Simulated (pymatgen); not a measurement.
# Ti₃Bi₄O₁₂: X-ray and neutron lines compared

Ti₃Bi₄O₁₂ (space group Fmmm, No. 69), with a = 5.448 Å, b = 5.510 Å and c = 32.840 Å. Both patterns were computed from this one structure by kinematic theory, for X-rays of 0.6887 Å and neutrons of 1.622 Å (nuclear scattering alone). The axis Q = 4π sin θ/λ doesn’t depend on the wavelength, so lines of the same planes stand at the same place.

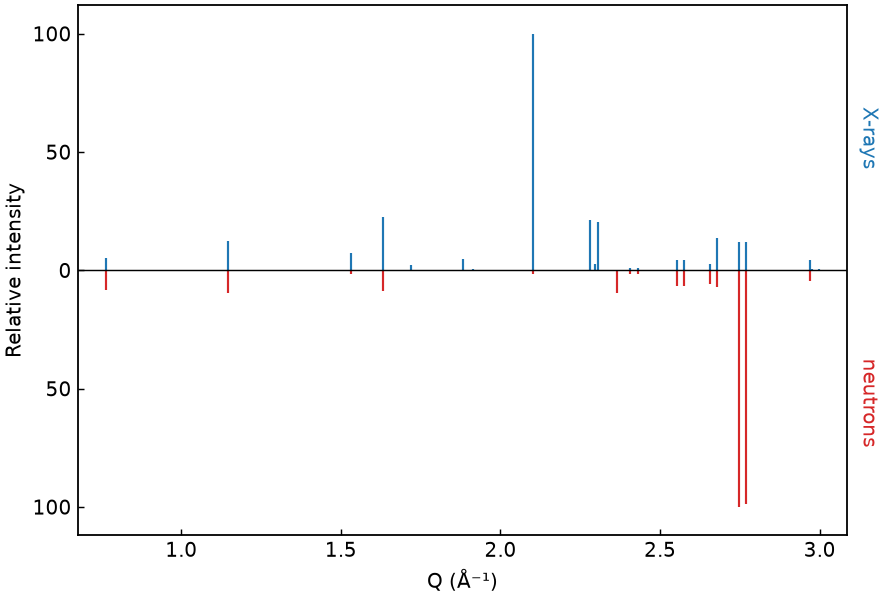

In the range that both cover, (117) (d = 2.987 Å) is the strongest line with X-rays and (028) (d = 2.288 Å) with neutrons. (028) goes from 12 % with X-rays to 100 % with neutrons. (117) goes from 100 % with X-rays to 2 % with neutrons. X-rays scatter from electrons, so Bi with 83 of them outweighs O with 8, and the atoms' scattering falls off towards high Q. Neutrons scatter from nuclei, without such a fall-off, and with scattering lengths that have nothing to do with the number of electrons: 8.5 fm for Bi, −3.4 fm for Ti and 5.8 fm for O. The negative sign of Ti means a phase opposite to that of the other nuclei. Both patterns are scaled to their strongest line in the range shown, and some weak lines are left out.

Wall times of the underlying runs (pymatgen, Ti3Bi4O12), all on 1 thread of Arm Neoverse V1, shared host:

| run | wall time |
| --- | --- |
| X-ray powder pattern | 1.6 s |
| neutron powder pattern | 1.6 s |
